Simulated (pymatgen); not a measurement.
# What a change of the lattice constants does to the lines of Sr₃Fe₂Cu₂S₂O₅

Sr₃Fe₂Cu₂S₂O₅, tetragonal, space group I4/mmm (No. 139), a = 3.965 Å and c = 26.658 Å (computed by DFT). Kinematic patterns for Cu Kα radiation (1.5418 Å), computed for this cell and for copies with all axes scaled by −1.0 % and +2.0 %.

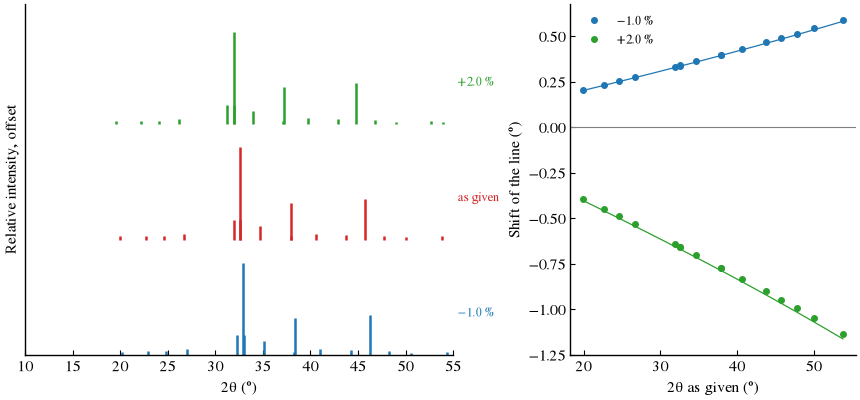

When every axis grows by 2.0 %, (006) at 19.98° moves by −0.40° and (208) at 53.80° by −1.14°. Differentiating Bragg's law gives Δ(2θ) = −2 tan θ · Δd/d (the curves on the right), so the same strain shifts lines at high angles most. That's why lattice constants are best taken from them. Whether Sr₃Fe₂Cu₂S₂O₅ takes this structure at room conditions isn't tested here.

What the underlying runs cost (pymatgen, X-ray powder pattern, Sr3Fe2Cu2S2O5): 3 runs, 2.4 to 2.9 s each, on 1 thread of AMD EPYC 9R14 (Zen 4), shared host.
